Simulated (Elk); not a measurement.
# Does SrFeO3 carry moments in Elk?

Wanted: the moments of SrFeO3 and the energy gained by spin polarisation.

Method: PBE with U = 5.40 eV, J = 0.90 eV on Fe d; all-electron APW+lo, Dirac cores, scalar-relativistic bands, in Elk 11.2.3 (patched build).

**Measured values to reproduce.**

“Neutron diffraction study of spin and charge ordering in SrFeO(3-delta)” (2012, arxiv:1207.0921) reports for SrFeO3, cubic perovskite, by single-crystal neutron diffraction (floating-zone crystal annealed at 5 kbar oxygen, 2 K): moment (ordered Fe4+ moment in helical phase I) 2.96 ± 0.012 μB.

Report form: the programs' logs are mostly left out.

### Step 1. Set-up

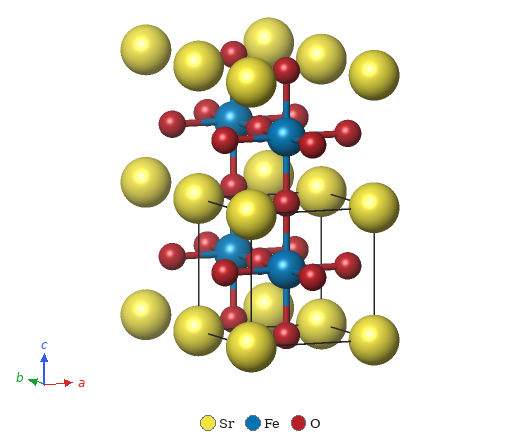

The starting structure, seen slightly off an axis (strontium yellow, iron blue, oxygen red). 1×2×2 cells are drawn. Some periodic images of atoms are drawn too.

The cell comes from a database of computed structures and need not be the stable phase.

### Step 2. Order 1, typed as ferro +

The parallel start comes first: it fits the smallest cell, keeps the most symmetry and shows whether parallel moments form. A Hubbard U of customary size acts on the open shell; it was not fitted to this crystal.

The last three numbers of an atom's line are a seed field in its sphere. It points against the wanted moment and shrinks by the factor reducebf each loop.

elk.in

```
tasks
  0

xctype
  20

reducebf
  0.6

epsengy
  1e-05

maxscl
  100

rgkmax
  7.0

nempty
  12

swidth
  0.003

lmaxi
  3

spinpol
  .true.

sppath
  './'

avec
  7.23540945153 0.00000000000 0.00000000000
  0.00000000000 7.23540945153 0.00000000000
  0.00000000000 0.00000000000 7.23540945153

atoms
  3
  'Sr.in'
  1
  0.0000000000 0.0000000000 0.0000000000   0.000000 0.000000 0.000000
  'Fe.in'
  1
  0.5000000000 0.5000000000 0.5000000000   0.000000 0.000000 -0.600000
  'O.in'
  3
  0.0000000000 0.5000000000 0.5000000000   0.000000 0.000000 0.000000
  0.5000000000 0.0000000000 0.5000000000   0.000000 0.000000 0.000000
  0.5000000000 0.5000000000 0.0000000000   0.000000 0.000000 0.000000

ngridk
  6 6 6

dft+u
  1 1
  2 2 0.198446 0.033074
```

The run is started by

```
> OMP_NUM_THREADS=4 elk
```

Run time: 2.4 min. Hardware: 4 threads of Arm Neoverse V2, shared host; peak memory 0.4 GiB.

Spin moment in the muffin-tin sphere by atom:

```
atom  spin moment in the muffin-tin sphere (μB)
 Sr1                                       0.01
 Fe2                                       3.70
  O3                                       0.07
  O4                                       0.07
  O5                                       0.07
```

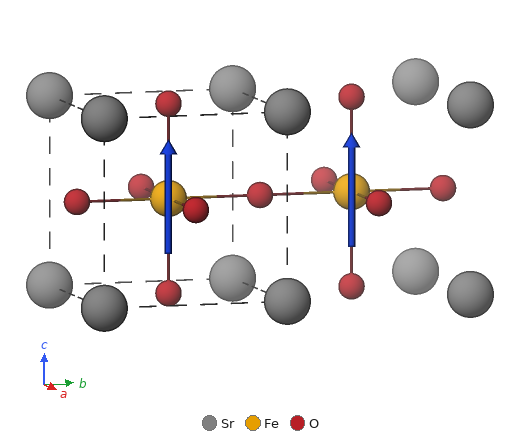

Spin moment in the muffin-tin sphere as arrows, the longest 3.70 μB. Up and down stand for the sign. Arrows give size and sign along the axis of quantisation, drawn up and down the page. 1×2×1 cells are drawn. Some periodic images of atoms are drawn too.

Read from the output:

* density of states at the Fermi level: 0.5632 states/eV/cell
* moment between the spheres: 0.1447 μB
* magnetization: 4.070 μB
* final state: ferromagnetic

After 24 cycles the largest moment stands at 3.70 μB.

### Step 3. Order 2, typed as no spin polarisation

This run holds no moments, which gives a state to set the others against.

Edit elk.in of step 2 so:

```diff
@@ -5,5 +5,2 @@
   20
-
-reducebf
-  0.6
 
@@ -27,5 +24,2 @@
 
-spinpol
-  .true.
-
 sppath
@@ -45,3 +39,3 @@
   1
-  0.5000000000 0.5000000000 0.5000000000   0.000000 0.000000 -0.600000
+  0.5000000000 0.5000000000 0.5000000000   0.000000 0.000000 0.000000
   'O.in'
```

The run is started by

```
> OMP_NUM_THREADS=4 elk
```

Run time: 61 s. Hardware: 4 threads; peak memory 0.35 GiB; 3.8 min of CPU time.

Read from the output:

* density of states at the Fermi level: 8.839 states/eV/cell
* final state: non-magnetic (no spin polarisation)

It lies 2621 meV a seeded atom over the first start.

### Step 4. Ranking

These are free energies at a smearing of 0.0816 eV, so its entropy term is in the differences. They are divided by the number of seeded atoms, so that cells of unlike size compare.

Orders:

```
               start    final state  typed order kept  energy over the lowest (meV a seeded atom)  largest sphere moment (μB)  net moment (μB a primitive cell)  DOS at the Fermi level (states/eV a primitive cell)  mesh matched  CPU time (s)
             ferro +  ferromagnetic               yes                                           0                       3.696                              4.07                                               0.5632           yes         527.9
no spin polarisation   non-magnetic                 -                                        2621                           0                                 0                                                8.839           yes         230.2
```

### Step 5. Spin–orbit coupling

Orbital moments arise only with spin–orbit coupling, and measured moments hold them.

The run goes on from the saved lowest state, with the moments along the z axis of the cell.

Edit elk.in of step 3 so:

```diff
@@ -1,3 +1,4 @@
 tasks
-  0
+  1
+  15
 
@@ -5,2 +6,5 @@
   20
+
+reducebf
+  0.6
 
@@ -24,2 +28,11 @@
 
+spinpol
+  .true.
+
+spinorb
+  .true.
+
+cmagz
+  .true.
+
 sppath
@@ -39,3 +52,3 @@
   1
-  0.5000000000 0.5000000000 0.5000000000   0.000000 0.000000 0.000000
+  0.5000000000 0.5000000000 0.5000000000   0.000000 0.000000 -0.000600
   'O.in'
```

The run is started by

```
> OMP_NUM_THREADS=4 elk
```

It took 6 min on 4 threads; peak memory 0.42 GiB.

Spin moment in the muffin-tin sphere by atom:

```
atom  spin moment in the muffin-tin sphere (μB)
 Sr1                                       0.01
 Fe2                                       3.69
  O3                                       0.07
  O4                                       0.07
  O5                                       0.07
```

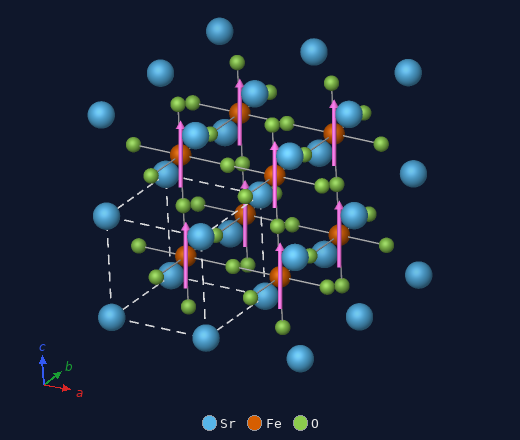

Spin moment in the muffin-tin sphere as arrows, the longest 3.69 μB. Up and down stand for the sign. Arrows give size and sign along the axis of quantisation, drawn up and down the page. 2×2×2 cells are drawn. Some periodic images of atoms are drawn too.

This step gave:

```
density of states at the Fermi level : 0.5641 states/eV/cell
moment between the spheres           : 0.1447 μB
magnetization                        : 4.067 μB
final state                          : ferromagnetic
```

Orbital moment <L> in the sphere by atom:

```
atom  x (μB)  y (μB)   z (μB)    size
 Sr1  0.0000  0.0000   0.0001  0.0001
 Fe2  0.0000  0.0000   0.0105  0.0105
  O3  0.0000  0.0000   0.0026  0.0026
  O4  0.0000  0.0000   0.0026  0.0026
  O5  0.0000  0.0000  -0.0006  0.0006
```

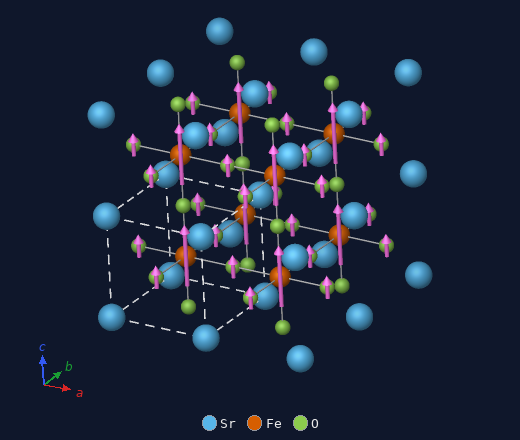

Orbital moment <L> in the sphere as arrows, the longest 0.0105 μB. Each arrow also spans its atom, so small moments look longer than they are. 2×2×2 cells are drawn. Some periodic images of atoms are drawn too.

### Step 6. Results

| Quantity | Value |
| --- | --- |
| lower run | with moments |
| largest site moment | 3.70 μB |
| run without spin seeds, over the lowest | 2621 meV a seeded atom |
| with spin–orbit coupling: largest spin moment and its orbital moment | 3.69 and 0.0105 μB |

The crystal holds moments, up to 3.70 μB, and gains 2621 meV a seeded atom by them. Under a U a spinless open shell is left with part-filled orbitals, which the U penalises, so its energy is no clean measure of what the moments gain. The orbital moment is almost quenched. No antiferromagnetic order was tried, so the session says nothing on how the moments order. Computed site moments are spin alone, inside the muffin-tin sphere; measured ones also hold the orbital part and what lies outside the sphere, and fluctuations can lower them. With a GGA and lmaxo under 10 this build's totals carry angular errors that reach some ten meV an atom in oxides, so smaller differences are in doubt. Under a U a part-filled d shell can order its orbitals; no such lower state was searched for, and the cell's symmetry can forbid it.

Calculation against experiment:

| quantity | measured | PBE with U = 5.40 eV, J = 0.90 eV on Fe d |
| --- | --- | --- |
| moment (Fe) (μB) | 2.96 | 3.70 (+24.9 %) |

Measured values from arxiv:1207.0921 (2012).

Verdict: The moment is off by +24.9 %. No cell relaxation is part of this session.

[Logs and program files are shortened in this print: banners, set-up blocks, solver, clock and traceback lines can be left out without a mark of their own.]

[Logs are printed without paths, hosts, clocks, repeated set-up lines and the standing remarks that a program may print on its own settings, such as how far it seeks lower states.]

[Hosts, paths, dates, database ids (printed as entryN), source tags and the programs' standing remarks are cut or masked in the printed files.]

[Where a cell is said to come from a database of computed structures, the database is the Materials Project.]
